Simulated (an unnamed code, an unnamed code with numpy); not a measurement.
# GaP: band edges against volume, part 4 of 4

How does the volume move the gap of GaP? The cell was relaxed beforehand at this level; its volume lies 3.3 % under that of the starting entry.

unnamed code; DFT LDA, scalar-relativistic, plane waves, PAW.

So far, gap (eV): step 5 (effective masses, V/V0 1.06) 1.13; step 8 (V/V0 1.03) 1.20; step 11 (V/V0 0.97) 1.29; step 14 (V/V0 0.94) 1.24; step 17 (V/V0 0.9) 1.16.

### Step 19. Bands over the whole zone, band mesh 18×18×8, V/V0 0.85

input.yaml

```yaml
crystal:
  lattice:
    - [3.5915968735, -2.699e-07, 0.0]
    - [-1.795798203, 3.1104142675, 0.0]
    - [0.0, 0.0, 5.9580940939]
  atoms:
    - { symbol: Ga, position: [0.6666666667, 0.3333333333, 0.5011157396] }
    - { symbol: Ga, position: [0.3333333333, 0.6666666667, 0.0011157396] }
    - { symbol: P, position: [0.6666666667, 0.3333333333, 0.8728842604] }
    - { symbol: P, position: [0.3333333333, 0.6666666667, 0.3728842604] }
kpoints:
  mp_grid: { grid: [9, 9, 4] }
  band_path:
    path:
      - [[0.0, 0.0, 0.0], [0.5, 0.0, 0.0], [0.33333333, 0.33333333, 0.0], [0.0, 0.0, 0.0], [0.0, 0.0, 0.5], [0.5, 0.0, 0.5], [0.33333333, 0.33333333, 0.5], [0.0, 0.0, 0.5]]
      - [[0.5, 0.0, 0.5], [0.5, 0.0, 0.0]]
      - [[0.33333333, 0.33333333, 0.5], [0.33333333, 0.33333333, 0.0]]
    npoints: 8
hamiltonian:
  xc: lda
scf:
  occupations: { method: gaussian, width: 0.01 }
  n_extra_bands: 10
output:
  eigenvalues: true
  boltztrap: { nscf_kmesh: [18, 18, 8] }
checkpoint:
  read: start.run
  write: ck
  compress: false
  write_wavefunctions: false
  write_every: 100000
```

The run is started by

```console
> dft run input.yaml --threads 4 --pin off --max-ram 8192MiB --backend cpu --events-out ev --progress --plain --runs-dir out
```

Numbers of over 12 decimals in the logs are rounded to 6 here.

The log of the run:

```text
[...]
Crystal: 4 atoms, lattice volume = 66.560 Å³
Basis set: ecut = 420 eV, 1291 PW (Γ)
Bands: 28, of which v1, the nominal top of the filled ones, is band 18 counted from 1 (17 counted from 0)
Symmetry: 12 space group operations
[...]
k-points: 36 of 324 (time reversal used)
[...]
--- Band table (eV; the first three rows and the last of 36) ---
  k-point 0: bands = [... 14 lower, 8.1393, 9.4021, 9.7554, 9.7554, 11.5144, 12.7817, 13.1077, 13.1077, ... 6 higher]
  k-point 1: bands = [... 14 lower, 8.3236, 8.3236, 9.4418, 9.4418, 11.7209, 13.2003, 13.3529, 13.3529, ... 6 higher]
  k-point 2: bands = [... 14 lower, 8.8236, 8.8236, 8.8236, 8.8236, 12.3256, 12.3256, 13.9932, 13.9932, ... 6 higher]
  k-point 35: bands = [... 14 lower, 4.5271, 4.5271, 7.4134, 7.4134, 12.1721, 12.1721, 14.1362, 14.1362, ... 6 higher]
[key lines of the parts left out:]
SCF converged after 2 iterations
Free energy (F): -8866.840833 eV
Fermi energy:    10.296058 eV
```

Elapsed: 7.8 s, on 4 threads of Arm Neoverse V2, shared host; peak memory 0.42 GiB; 30 s of CPU time.

### Step 20. Effective masses, V/V0 0.85

input.yaml, the sections that differ from step 19:

```yaml
kpoints:
  mp_grid: { grid: [9, 9, 4] }
output:
  eigenvalues: true
  eigenstates:
    kpoints:
      - [0.0, -0.5, 0.0]
      - [0.004572963, -0.502286481, 0.0]
      - [0.0, -0.496039698, 0.0]
      - [0.0, -0.5, 0.007586081]
      - [0.003233573, -0.49881643, 0.0]
      - [0.003233574, -0.504417143, 0.0]
      - [0.003233573, -0.501616786, 0.005364169]
      - [0.003233573, -0.501616786, -0.005364169]
      [... 204 more points cut here ...]
# crystal, hamiltonian, scf, checkpoint: as in step 19
```

The log of the run:

```text
[...]
Crystal: 4 atoms, lattice volume = 66.560 Å³
Basis set: ecut = 420 eV, 1291 PW (Γ)
Bands: 28, of which v1, the nominal top of the filled ones, is band 18 counted from 1 (17 counted from 0)
Symmetry: 12 space group operations
[...]
k-points: 36 of 324 (time reversal used)
[...]
--- Band table (eV; the first three rows and the last of 36) ---
  k-point 0: bands = [... 14 lower, 8.1393, 9.4021, 9.7554, 9.7554, 11.5144, 12.7817, 13.1077, 13.1077, ... 6 higher]
  k-point 1: bands = [... 14 lower, 8.3236, 8.3236, 9.4418, 9.4418, 11.7209, 13.2003, 13.3529, 13.3529, ... 6 higher]
  k-point 2: bands = [... 14 lower, 8.8236, 8.8236, 8.8236, 8.8236, 12.3256, 12.3256, 13.9932, 13.9932, ... 6 higher]
  k-point 35: bands = [... 14 lower, 4.5271, 4.5271, 7.4134, 7.4134, 12.1721, 12.1721, 14.1362, 14.1362, ... 6 higher]
[key lines of the parts left out:]
SCF converged after 2 iterations
Free energy (F): -8866.840833 eV
Fermi energy:    10.296058 eV
```

Elapsed: 7.5 s, on 4 threads; peak memory 0.44 GiB; 29 s of CPU time.

Principal masses from central differences at 0.008 and 0.03 1/Å; none where several bands meet, where no mass tensor could be fitted or where the gap at the point is too small for a parabola. Band extrema:

```
      band         point      k1      k2      k3  valleys in the zone  degeneracy  E - E_VBM (eV)  direct gap there (eV)  m1 (m_e)  m2 (m_e)  m3 (m_e)  DOS mass of one valley (m_e)  conductivity mass (m_e)  non-parabolicity (1/eV)
conduction             M       0    -0.5       0                    3           1           1.043                  2.629     0.117      1.12      1.24                         0.546                    0.293                     0.17
conduction  (0,0.4,0.33)       0  0.4017  0.3291                   12           1           1.202                  3.314     0.155     0.322      1.11                         0.381                    0.287                        -
conduction             K  0.3333  0.3333       0                    2           1           1.242                  5.064     0.247     0.417     0.417                          0.35                     0.34                        -
   valence             Γ       0       0       0                    1           2               0                  1.759         -         -         -                             -                        -                        -
```

At V/V0 = 0.85 the gap is 1.04 eV, from Γ to M, against 1.16 eV (Γ to M) at 0.9.

### Step 21. The series

This step: DFT LDA, scalar-relativistic, plane waves, PAW (unnamed code with numpy post-processing).

Series, by row:

```
V/V0  pressure (GPa)  gap (eV)  VBM  CBM  electron conductivity mass (m_e)  hole conductivity mass (m_e)
1.06            -4.6     1.126    Γ    Γ                             0.168                         0.711
1.03           -2.49     1.205    Γ    Γ                             0.172                         0.684
0.97            2.92     1.286    Γ    M                             0.312                         0.653
0.94            6.36     1.236    Γ    M                             0.306                         0.617
 0.9           11.92     1.159    Γ    M                               0.3                         0.597
0.85            20.8     1.043    Γ    M                             0.293                         0.567
```

Gap against pressure:

```
pressure (GPa)  gap (eV)
          -4.6      1.13
          -2.5      1.20
           2.9      1.29
           6.4      1.24
          11.9      1.16
          20.8      1.04
```

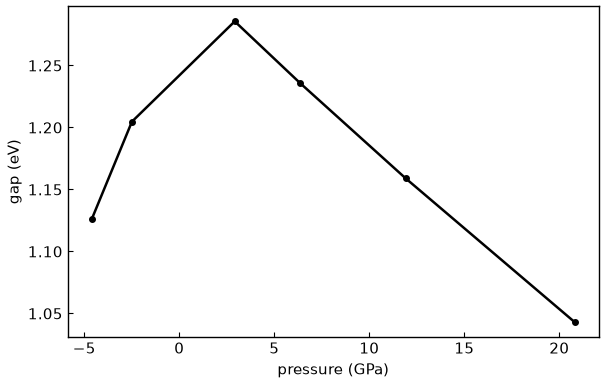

Gap against pressure.

### Step 22. Results

```
V/V0, first and last                             : 1.06 and 0.85
pressure (GPa), first and last                   : -4.6 and 20.8
gap (eV), first and last                         : 1.126 and 1.043
CBM, first and last                              : Γ and M
electron conductivity mass (m_e), first and last : 0.168 and 0.293
hole conductivity mass (m_e), first and last     : 0.711 and 0.567
```

In words: The conduction-band minimum moves to another point within the series. The gap rises and then falls with pressure. A real crystal may change phase within this range. Semilocal functionals usually give gaps that are too small, and light masses that are too light along with them. Spin–orbit coupling is left out, which can shift and split bands of the heavier elements.

[Launcher and loader lines and one remark on files are left out of these logs.]

[Logs are printed without paths, hosts, clocks, repeated set-up lines and the standing remarks that a program may print on its own settings, such as how far it seeks lower states.]

[Hosts, paths, dates, database ids (printed as entryN), source tags and the programs' standing remarks are cut or masked in the printed files.]
